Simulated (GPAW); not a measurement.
# Collinear magnetic orders of CeSb2Au with GPAW, part 2 of 2

A self-consistent run ends on one state, which hangs on the start. Several orders of CeSb2Au are started in GPAW and their energies compared.

GPAW 26.7.0; PBE with U = 6 eV on Ce f; plane waves with GPAW's PAW setups, scalar-relativistic.

So far. Step 2 (Order 1, typed as ferro ++): After 46 cycles the largest moment stands at 0.953 μB.

**3. Order 2, typed as antiferro +-**

An opposed order shows whether the pairs that it reverses prefer unlike signs.

order2.py

```python
import json
import numpy as np
from ase import Atoms
from ase.parallel import paropen, parprint
from gpaw import GPAW

atoms = Atoms(['Ce', 'Ce', 'Sb', 'Sb', 'Sb', 'Sb', 'Au', 'Au'],
    cell=[[4.443886, 0.0, 0.0],
         [0.0, 4.443886, 0.0],
         [0.0, 0.0, 10.25481142]],
    scaled_positions=[[0.0, 0.5, 0.75364855],
         [0.5, 0.0, 0.24635145],
         [0.5, 0.5, 0.0],
         [0.0, 0.0, 0.0],
         [0.0, 0.5, 0.32298012],
         [0.5, 0.0, 0.67701988],
         [0.5, 0.5, 0.5],
         [0.0, 0.0, 0.5]],
    pbc=True,
    magmoms=[1.0, -1.0, 0.0, 0.0, 0.0, 0.0, 0.0, 0.0])
atoms.calc = GPAW(mode={'name': 'pw', 'ecut': 700},
    xc='PBE',
    kpts={'size': (10, 10, 6), 'gamma': True},
    occupations={'name': 'fermi-dirac', 'width': 0.05},
    convergence={'density': 1e-05, 'energy': 1e-05},
    maxiter=200,
    setups={'Ce': ':f,6.0'},
    symmetry={'tolerance': 1e-4},
    txt='order2.txt')
e = atoms.get_potential_energy(force_consistent=True)
res = {'free_energy': e, 'energy_sigma0': atoms.get_potential_energy(), 'fermi_energy': atoms.calc.get_fermi_level()}
res['moments'] = atoms.get_magnetic_moments().tolist()
res['total'] = atoms.get_magnetic_moment()
parprint('site moments (muB):', np.round(res['moments'], 3))
parprint(f"total moment: {res['total']:.3f} muB")
parprint(f'free energy: {e:.6f} eV')
atoms.calc.write('order2.gpw')
with paropen('results.json', 'w') as f:
    json.dump(res, f)
```

Started as:

```
$ OMP_NUM_THREADS=1 mpirun -n 4 gpaw python order2.py > order2.log
```

Numbers of over 12 decimals in the logs are rounded to 6 here.

What it wrote:

```text
site moments (muB): [ 0.956 -0.956  0.     0.     0.006 -0.006  0.     0.   ]
total moment: 0.000 muB
free energy: -39.494332 eV

--- order2.txt ---
Input parameters:
  mode=PW(ecut=700),
  convergence={'density': 1e-05, 'energy': 1e-05},
  kpts=MonkhorstPack(size=(10, 10, 6), gamma=True),
  maxiter=200,
  occupations=Occupations(name='fermi-dirac', width=0.05),
  setups={'Ce': ':f,6.0'},
  symmetry=Symmetry(tolerance=0.0001),
  xc=XC(name='PBE')

Diagonalizing LCAO Hamiltonian
Converting LCAO to pw mode
    .----------.
   /|          |
  / |          |
 *  |          |
 |  |          |
 | Ce          |
 |  |          |
 |  |  Sb      |
 |  |   Au     |
 Au |          |
 | Sb          |
 |  |          |
 |  |          |
 |  .--Ce------.
 | /    Sb    /
 |/          /
 Sb---------*

Atoms  # Å, Bohr magnetons
|   | symbol |        x |        y |        z |    initial magnetic moments |
|---|--------|----------|----------|----------|-----------------------------|
| 0 |     Ce | 0.000000 | 2.221943 | 7.728524 | ( 0.0000,  0.0000,  1.0000) |
| 1 |     Ce | 2.221943 | 0.000000 | 2.526288 | ( 0.0000,  0.0000, -1.0000) |
| 2 |     Sb | 2.221943 | 2.221943 | 0.000000 | ( 0.0000,  0.0000,  0.0000) |
| 3 |     Sb | 0.000000 | 0.000000 | 0.000000 | ( 0.0000,  0.0000,  0.0000) |
| 4 |     Sb | 0.000000 | 2.221943 | 3.312100 | ( 0.0000,  0.0000,  0.0000) |
| 5 |     Sb | 2.221943 | 0.000000 | 6.942711 | ( 0.0000,  0.0000,  0.0000) |
| 6 |     Au | 2.221943 | 2.221943 | 5.127406 | ( 0.0000,  0.0000,  0.0000) |
| 7 |     Au | 0.000000 | 0.000000 | 5.127406 | ( 0.0000,  0.0000,  0.0000) |

Unit cell  # Å
| periodic |        x |        y |         z |   lengths |    angles |
|----------|----------|----------|-----------|-----------|-----------|
|      yes | 4.443886 | 0.000000 |  0.000000 |  4.443886 | 90.000000 |
|      yes | 0.000000 | 4.443886 |  0.000000 |  4.443886 | 90.000000 |
|      yes | 0.000000 | 0.000000 | 10.254811 | 10.254811 | 90.000000 |

Number of symmetries: 4

BZ-sampling:
  Number of BZ points: 600
  Number of IBZ points: 144

  Monkhorst-Pack size: [10, 10, 6]
  Monkhorst-Pack shift: [0.05, 0.05, 0.083333]

Plane wave coefficients: 8572
Cutoff: 700.0 eV

Spin-components: 2 (collinear spins)
Bands:           68
Projectors:      52
Spin-degeneracy: 1
Datatype:        complex128

Parallelization:
  kpt:    4
  domain: 1
  band:   1

Density:
  Valence electrons: 106.0
  Components: 2
  Grid points: [28 28 63]
  Charge: 0.0  # |e|

Potential:
  Grid points: [28 28 63]

[... setups left out ...]
Reference energy: -2220531.420540  # eV

eigensolver:
  PPCG
  Converge bands: occupied
  niter=2

density mixing:
  MSR1-Mixer
  Pratt-step length: 0.05
  Maximum mixing coefficient: 0.75
  Old densities: 10
  SVD Regularization: 0.005
  Good broyden scale: 1.0
  Trust region scale: 1.0
  Backstep threshold: 4.0
  History deletion threshold: 6.0
  Fourier metric: weight=20.0, sigma=0.015

occupation numbers:
  Fermi-Dirac:
    width: 0.0500  # eV

poisson solver:
  ecut: 5600.0  # eV

xc functional:
  name: PBE with 2 nearest neighbor stencil

convergence criteria:
- Maximum integral of absolute [dens]ity change: 1e-05 electrons / valence electron
- Maximum [total energy] change in last 3 cyles: 1e-05 eV / valence electron
- Maximum integral of absolute [eigenst]ate change: 4e-08 eV^2 / valence electron
maximum number of iterations: 200

SCF iterations
|iter     |      energy | eigst |  dens |  magmom |
|---------|-------------|-------|-------|---------|
|iter:   1|       0s |  -58.569170 | +0.61 |       |  +0.0000|
|iter:   2|      84s |  -39.205421 | +0.82 | -0.46 |  +0.0000|
|iter:   3|     167s |  -38.621401 | -0.20 | -1.19 |  +0.0000|
|iter:   4|     250s |  -82.165255 | +0.71 | -1.20 |  -0.0000|
|iter:   5|     332s |  -73.737442 | -0.23 | -0.38 |  -0.0000|
|iter:   6|     415s |  -77.490790 | -0.61 | -0.39 |  -0.0000|
|iter:   7|     497s |  -63.236967 | -1.08 | -0.37 |  -0.0000|
|iter:   8|     580s |  -36.112630 | +0.36 | -0.43 |  -0.0000|
|iter:   9|     663s |  -36.299861 | -0.63 | -1.55 |  -0.0000|
|iter:  10|     747s |  -36.703113 | -1.08 | -1.62 |  +0.0000|
[... 15 iterations left out ...]
|iter:  26|    2095s |  -39.482544 | -3.38 | -3.55 |  +0.0001|
|iter:  27|    2180s |  -39.483103 | -3.53 | -3.54 |  -0.0003|
|iter:  28|    2264s |  -39.483387c| -3.88 | -3.60 |  -0.0005|
|iter:  29|    2348s |  -39.483418c| -4.43 | -3.91 |  -0.0002|
|iter:  30|    2431s |  -39.483424c| -5.28 | -4.21 |  -0.0001|
|iter:  31|    2515s |  -39.483429c| -5.45 | -4.38 |  -0.0001|
|iter:  32|    2598s |  -39.483429c| -6.25 | -4.65 |  -0.0000|
|iter:  33|    2682s |  -39.483429c| -6.55 | -4.96 |  +0.0000|
|iter:  34|    2764s |  -39.483430c| -7.21 | -5.31c|  +0.0000|
|iter:  35|    2805s |  -39.483430c| -7.63c| -5.67c|  +0.0000|

Converged in 35 steps
Energy contributions relative to reference atoms: (reference = -2220531.420540)

Energy contributions:
  Kinetic:           3.269227
  Coulomb:          -3.472743
  Zero:              0.410026
  External:          0.000000
  Xc:              -39.679037
  Entropy:          -0.021804
  Spinorbit:         0.000000
  ----------------------------
  Free energy:     -39.494332
  Extrapolated:    -39.483430

dipole moment: (-75.592222, -75.592225, -74.088018)  # |e|*Ang

Total magnetic moment: (0.000000, 0.000000, 0.000003)

Local magnetic moments
|        x |        y |         z |
|----------|----------|-----------|
| 0.000000 | 0.000000 |  0.955708 |  # Ce   0
| 0.000000 | 0.000000 | -0.955706 |  # Ce   1
| 0.000000 | 0.000000 |  0.000000 |  # Sb   2
| 0.000000 | 0.000000 |  0.000000 |  # Sb   3
| 0.000000 | 0.000000 |  0.005854 |  # Sb   4
| 0.000000 | 0.000000 | -0.005853 |  # Sb   5
| 0.000000 | 0.000000 |  0.000000 |  # Au   6
| 0.000000 | 0.000000 |  0.000000 |  # Au   7

Fermi level: 9.407
Eigenvalues  # (at kpt = [0.000, 0.000, 0.000])
| band index |      eig [eV] | occ [0-1] |      eig [eV] | occ [0-1] |
|------------|---------------|-----------|---------------|-----------|
|          0 |       -25.393 |     1.000 |       -25.393 |     1.000 |
|        ... |               |           |               |           |
|         44 |         6.486 |     1.000 |         6.486 |     1.000 |
|         45 |         6.696 |     1.000 |         6.696 |     1.000 |
|         46 |         6.883 |     1.000 |         6.883 |     1.000 |
|         47 |         7.740 |     1.000 |         7.740 |     1.000 |
|         48 |         7.751 |     1.000 |         7.751 |     1.000 |
|         49 |         7.907 |     1.000 |         7.907 |     1.000 |
|         50 |         8.855 |     1.000 |         8.855 |     1.000 |
|         51 |         9.381 |     0.629 |         9.381 |     0.629 |
|         52 |         9.934 |     0.000 |         9.934 |     0.000 |
|         53 |        10.085 |     0.000 |        10.085 |     0.000 |
|         54 |        11.189 |     0.000 |        11.189 |     0.000 |
|         55 |        11.267 |     0.000 |        11.267 |     0.000 |
|         56 |        11.292 |     0.000 |        11.292 |     0.000 |
|         57 |        11.329 |     0.000 |        11.329 |     0.000 |
|         58 |        11.455 |     0.000 |        11.455 |     0.000 |
|         59 |        11.705 |     0.000 |        11.704 |     0.000 |
|        ... |               |           |               |           |
|         67 |        13.412 |     0.000 |        13.411 |     0.000 |

No gap
No difference between direct/indirect transitions
```

Run time: 49 min. Hardware: 4 MPI ranks of Arm Neoverse V1, shared host; peak memory 4.5 GiB.

Spin moment in the augmentation sphere by atom:

| atom | spin moment in the augmentation sphere (μB) |
| --- | --- |
| Ce1 | 0.956 |
| Ce2 | -0.956 |
| Sb3 | 0.000 |
| Sb4 | 0.000 |
| Sb5 | 0.006 |
| Sb6 | -0.006 |
| Au7 | 0.000 |
| Au8 | 0.000 |

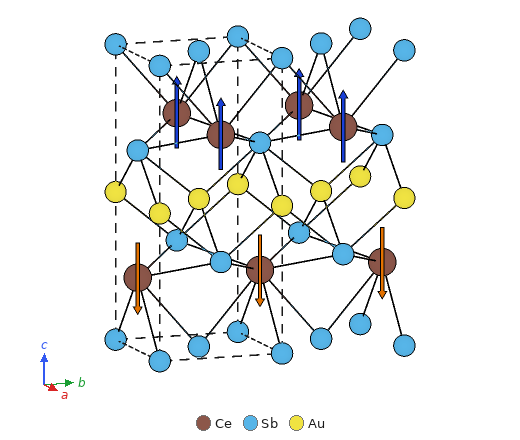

Spin moment in the augmentation sphere as arrows, the longest 0.956 μB. Up and down stand for the sign. Arrows give size and sign along the axis of quantisation, drawn up and down the page. The two directions have two colours. 1×2×1 cells are drawn. Some periodic images of atoms are drawn too.

Read from the output:

| Quantity | Value |
| --- | --- |
| magnetization | 0 μB |
| final state | antiferromagnetic |

It lies 0.446 meV a seeded atom under the first start, and its largest moment is 0.956 μB against 0.953 μB.

**4. Run 3 (no spin polarisation)**

A run without seeds gives the energy of the state without moments.

nospin.py is the script of step 3 with these lines changed:

```diff
@@ -18,4 +18,3 @@
          [0.0, 0.0, 0.5]],
-    pbc=True,
-    magmoms=[1.0, -1.0, 0.0, 0.0, 0.0, 0.0, 0.0, 0.0])
+    pbc=True)
 atoms.calc = GPAW(mode={'name': 'pw', 'ecut': 700},
@@ -28,11 +27,7 @@
     symmetry={'tolerance': 1e-4},
-    txt='order2.txt')
+    txt='nospin.txt')
 e = atoms.get_potential_energy(force_consistent=True)
 res = {'free_energy': e, 'energy_sigma0': atoms.get_potential_energy(), 'fermi_energy': atoms.calc.get_fermi_level()}
-res['moments'] = atoms.get_magnetic_moments().tolist()
-res['total'] = atoms.get_magnetic_moment()
-parprint('site moments (muB):', np.round(res['moments'], 3))
-parprint(f"total moment: {res['total']:.3f} muB")
 parprint(f'free energy: {e:.6f} eV')
-atoms.calc.write('order2.gpw')
+atoms.calc.write('nospin.gpw')
 with paropen('results.json', 'w') as f:
```

Started as:

```
$ OMP_NUM_THREADS=1 mpirun -n 4 gpaw python nospin.py > nospin.log
```

What it wrote:

```text
free energy: -36.398107 eV

--- nospin.txt ---
Input parameters:
  mode=PW(ecut=700),
  convergence={'density': 1e-05, 'energy': 1e-05},
  kpts=MonkhorstPack(size=(10, 10, 6), gamma=True),
  maxiter=200,
  occupations=Occupations(name='fermi-dirac', width=0.05),
  setups={'Ce': ':f,6.0'},
  symmetry=Symmetry(tolerance=0.0001),
  xc=XC(name='PBE')

Diagonalizing LCAO Hamiltonian
Converting LCAO to pw mode
[...]
|        ... |               |           |
|         45 |         6.677 |     2.000 |
|         46 |         7.646 |     2.000 |
|         47 |         7.646 |     2.000 |
|         48 |         7.814 |     2.000 |
[...]
|         58 |        10.535 |     0.000 |
|         59 |        10.657 |     0.000 |
|         60 |        10.689 |     0.000 |
|        ... |               |           |
|         67 |        11.501 |     0.000 |

No gap
No difference between direct/indirect transitions


[key lines of the parts left out:]
Free energy:     -36.398107
Converged in 33 steps
dipole moment: (-76.264037, -76.264037, -74.063458)  # |e|*Ang
Fermi level: 9.849
```

Elapsed: 14 min, on 4 MPI ranks; peak memory 2.2 GiB.

Read from the output:

```yaml
final_state: non-magnetic (no spin polarisation)
```

It lies 1548 meV a seeded atom over the first start.

**5. Ranking**

These are free energies at a smearing of 0.05 eV, so its entropy term is in the differences. They are divided by the number of seeded atoms, so that cells of unlike size compare.

Orders:

| start | final state | typed order kept | energy over the lowest (meV a seeded atom) | largest site moment (μB) | net moment (μB a primitive cell) | mesh matched | CPU time (s) |
| --- | --- | --- | --- | --- | --- | --- | --- |
| ferro ++ | ferromagnetic | yes | 0.4456 | 0.9528 | 1.95 | yes | 9283 |
| antiferro +- | antiferromagnetic | yes | 0 | 0.9557 | 0 | yes | 11713 |
| no spin polarisation | non-magnetic | - | 1548 | 0 | 0 | yes | 3290 |

**6. Results**

```yaml
lowest_state_found: antiferromagnetic (typed antiferro +-)
largest_site_moment: 0.956 μB
next_state: ferromagnetic, 0.446 meV a seeded atom higher
run_without_spin_seeds_over_the_lowest: 1548 meV a seeded atom
```

The lowest state found is antiferromagnetic, reached from the start antiferro +-, with moments up to 0.956 μB. The two lowest states lie so close that the mesh, the functional or spin–orbit coupling could swap them. Under a U a spinless open shell is left with part-filled orbitals, which the U penalises, so its energy is no clean measure of what the moments gain. This is the lowest of 3 finished starts, no proof of the ground state. Open f shells have many stationary orbital fillings, so the state need not be the lowest, and spin-only moments miss the orbital part.

[Logs and program files are shortened in this print: banners, set-up blocks, solver, clock and traceback lines can be left out without a mark of their own.]

[Logs are printed without paths, hosts, clocks, repeated set-up lines and the standing remarks that a program may print on its own settings, such as how far it seeks lower states.]

[Hosts, paths, dates, database ids (printed as entryN), source tags and the programs' standing remarks are cut or masked in the printed files.]

[Where a cell is said to come from a database of computed structures, the database is the Materials Project.]
